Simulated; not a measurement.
Geometry relaxation of H₂O

H₂O, computed with RKS PBE0-D4/def2-TZVP.

Figures and captions count atoms from 1; the log counts them from 0 in places.

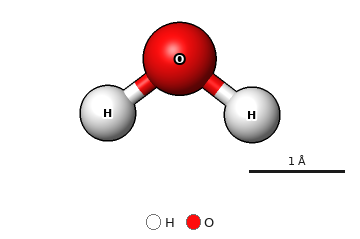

Fig. 1: The starting structure (ball-and-stick view, seen at a tilt).

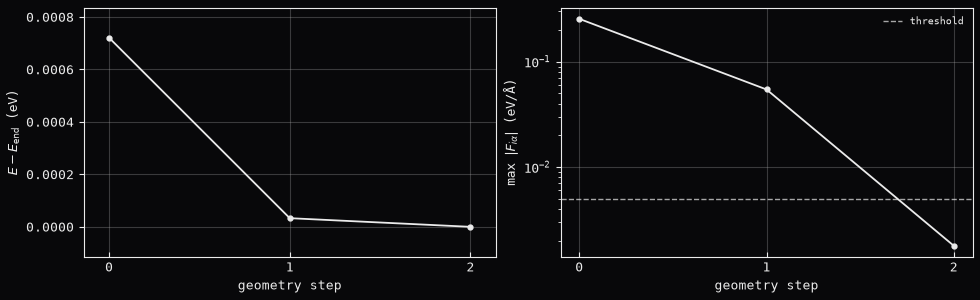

Fig. 2: Progress of the relaxation, step by step (the first geometry is step 0 here and step 1 in the log). The energy falls by 0.001 eV in 2 geometry steps. The largest force component goes from 0.26 to 0.0018 eV/Å. The atoms keep their places after the best rigid fit (all moves are under 0.005 Å). Among the contacts that change: H1–O2 0.965 → 0.960 Å. (Atoms are counted from 1 in the order of the input.)

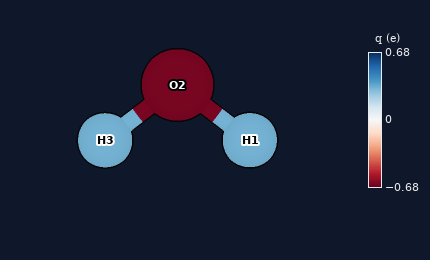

Fig. 3: Mulliken charges, as the colour of each atom (ball-and-stick view, seen on its broad side; atoms are numbered from 1 in the order of the input; Mulliken charges depend strongly on the basis). By element: H +0.32 and O −0.65 e.

The input and output of the run follow.

**Input file**
```yaml
crystal:
  periodic: [false, false, false]
  atoms:
    - {symbol: H, position_ang: [-0.658593, -1.590437, -0.029802]}
    - {symbol: O, position_ang: [-0.289466, -1.491827, -0.915521]}
    - {symbol: H, position_ang: [-1.048669, -1.430740, -1.499900]}
basis:
  gaussian: {orbitals: def2-TZVP}
hamiltonian: {xc: pbe0, dispersion: d4}
relax: {f_tol: 0.005, max_steps: 200}
```

Launched with:
```bash
dft run in.yaml --threads 4 --pin off --events-out ev --progress --plain --max-ram 46080MiB --backend cpu
```

**Log**
```
Functional definition: PBE0
  name "PBE0"
  cite "Adamo & Barone, J. Chem. Phys. 110, 6158 (1999) doi:10.1063/1.478522"
  cite "Perdew, Burke & Ernzerhof, Phys. Rev. Lett. 77, 3865 (1996) doi:10.1103/PhysRevLett.77.3865"
  parent pbe
  parameter a = 0.25
  parameter kappa = 0.804
  parameter beta = 0.06672455060314922
  exchange = (1 - a)*pbe_x(kappa = kappa, mu = beta*pi^2/3) + a*exact_x
  correlation = pbe_c(beta = beta)
239 factors; their error is unknown
mean field evaluation 1: about -2074.4253 eV, gradient 5.0e1 eV
mean field evaluation 2: about -2069.5933 eV, gradient 7.3e1 eV
mean field evaluation 4: about -2078.3287 eV, gradient 1.7e-1 eV
mean field evaluation 8: about -2078.3323 eV, gradient 2.6e-1 eV
mean field -2078.33234926 eV, -76.3773050912 hartree, gradient 1.5e-5 eV, S^2 0.000000; 0 other end points of the search recorded, 0 dependent functions left out
the calculation of the forces begins
reference -2078.33236333 eV, -76.3773056079 hartree; 5, 5 occupied and 38, 38 virtual orbitals, 239 factors
relax step   1: F+E_penalty+E_count = -2078.33661229 eV  Δ(F+E_penalty+E_count) = +0.000e0 eV  max|allowed force component| = 2.553e-1 eV/Å  Δτ_max = 0.0000 Å  (23 SCF iters, accepted)
these checks for a lower state are left out or cut short: starts, cluster_reference, orbital_swaps, neighbouring_geometries, increment
239 factors; their error is unknown
mean field evaluation 16: about -2078.3293 eV, gradient 3.8e-1 eV
mean field -2078.33304279 eV, -76.3773305778 hartree, gradient 1.2e-5 eV, S^2 0.000000; 0 other end points of the search recorded, 0 dependent functions left out
the calculation of the forces begins
reference -2078.33305681 eV, -76.3773310929 hartree; 5, 5 occupied and 38, 38 virtual orbitals, 239 factors
relax step   2: F+E_penalty+E_count = -2078.33729999 eV  Δ(F+E_penalty+E_count) = -6.877e-4 eV  max|allowed force component| = 5.455e-2 eV/Å  Δτ_max = 0.0031 Å  (27 SCF iters, accepted)
these checks for a lower state are left out or cut short: starts, cluster_reference, orbital_swaps, neighbouring_geometries, increment
239 factors; their error is unknown
mean field -2078.33307684 eV, -76.3773318290 hartree, gradient 1.2e-5 eV, S^2 0.000000; 0 other end points of the search recorded, 0 dependent functions left out
the calculation of the forces begins
reference -2078.33309084 eV, -76.3773323436 hartree; 5, 5 occupied and 38, 38 virtual orbitals, 239 factors
relax step   3: F+E_penalty+E_count = -2078.33733254 eV  Δ(F+E_penalty+E_count) = -3.255e-5 eV  max|allowed force component| = 1.793e-3 eV/Å  Δτ_max = 0.0009 Å  (28 SCF iters, accepted)
239 factors; their error is unknown
mean field evaluation 32: about -2078.3295 eV, gradient 2.5e-1 eV
mean field -2078.33307684 eV, -76.3773318290 hartree, gradient 1.2e-5 eV, S^2 0.000000; 1 other end points of the search recorded, 0 dependent functions left out
the calculation of the forces begins
reference -2078.33309084 eV, -76.3773323436 hartree; 5, 5 occupied and 38, 38 virtual orbitals, 239 factors
Total energy: -2078.33734655 eV, -76.3774887379 hartree
Atom 0 at    -0.658814    -1.590008    -0.033725 Å, force    -0.001118    -0.000073     0.000625 eV/Å
Atom 1 at    -0.289389    -1.492007    -0.913876 Å, force     0.001793     0.000128    -0.001098 eV/Å
Atom 2 at    -1.048525    -1.430989    -1.497623 Å, force    -0.000675    -0.000055     0.000473 eV/Å
Dipole moment:    -0.416155    -0.013637     0.109300 e Å
```

**Trajectory as extended XYZ (Å, eV, eV/Å), 3 frames, from step=1 to step=3**
```
3
Properties=species:S:1:pos:R:3:forces:R:3 step=1 energy=-2078.33661
H    -0.6586   -1.5904   -0.0298    0.0814   0.0283  -0.2553
O    -0.2895   -1.4918   -0.9155   -0.0871  -0.0247   0.2217
H    -1.0487   -1.4307   -1.4999    0.0057  -0.0037   0.0335
3
Properties=species:S:1:pos:R:3:forces:R:3 step=2 energy=-2078.33730
H    -0.6587   -1.5901   -0.0329    0.0164   0.0060  -0.0546
O    -0.2894   -1.4920   -0.9142   -0.0162  -0.0052   0.0472
H    -1.0485   -1.4309   -1.4981   -0.0002  -0.0008   0.0074
3
Properties=species:S:1:pos:R:3:forces:R:3 step=3 energy=-2078.33733
H    -0.6588   -1.5900   -0.0337   -0.0011  -0.0001   0.0006
O    -0.2894   -1.4920   -0.9139    0.0018   0.0001  -0.0011
H    -1.0485   -1.4310   -1.4976   -0.0007  -0.0001   0.0005
```

**Results in brief**

| quantity | value |
| --- | --- |
| outcome | converged |
| total energy | −2078.3373 eV |
| mean-field energy | −2078.3331 eV |
| dispersion energy | −0.0043 eV |
| SCF solution under orbital rotations | stable |
| largest force (length of the vector) at the end | 0.002 eV/Å |
| dipole moment | 2.07 D |
| hardware | 4 CPU threads, shared host |
| wall time | 0.81 s (CPU time 1.1 s) |
| peak memory | 0.9 GiB |

Hardware used: 4 threads of AMD EPYC 7R13. The machine was shared with other jobs. The program was a development build.
